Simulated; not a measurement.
# Which phonons couple to the electrons of Rb

Rb, cubic, space group Fm3̄m (No. 225), a = 6.787 Å. Computed with LDA: phonons by linear response on 2 × 2 × 2 wavevectors.

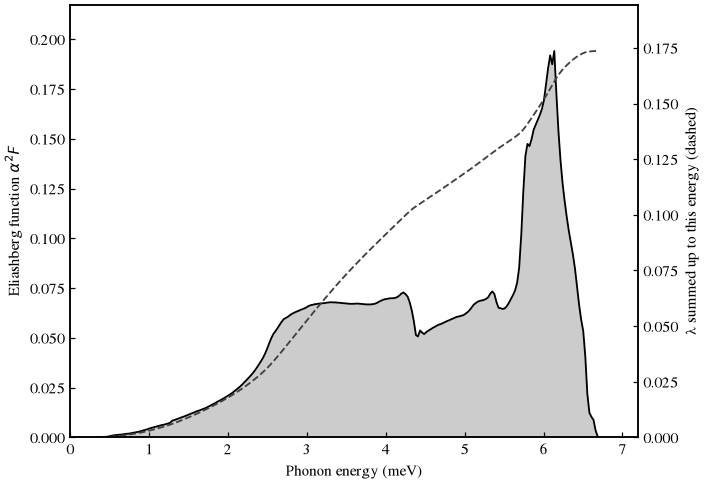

α²F counts the phonons at each energy, weighted by how strongly they scatter electrons at the Fermi level; λ is twice the integral of α²F(ω)/ω. The dashed line ends at λ = 0.17. Phonons under 3.9 meV supply half of it. The logarithmic mean of the phonon energies, weighted by the coupling, is 3.6 meV.

Rb normally takes another structure (Im3̄m).

The underlying crystal structure is not the ambient form of Rb, or its cell was measured under non-ambient conditions.

Measured cost: 30 s on 2 threads of Arm Neoverse V1, shared host (DFPT phonons and electron-phonon coupling, LDA, Rb, 1 atom, k-mesh 8×8×8, cutoff 571.4 eV, q-mesh 2×2×2).
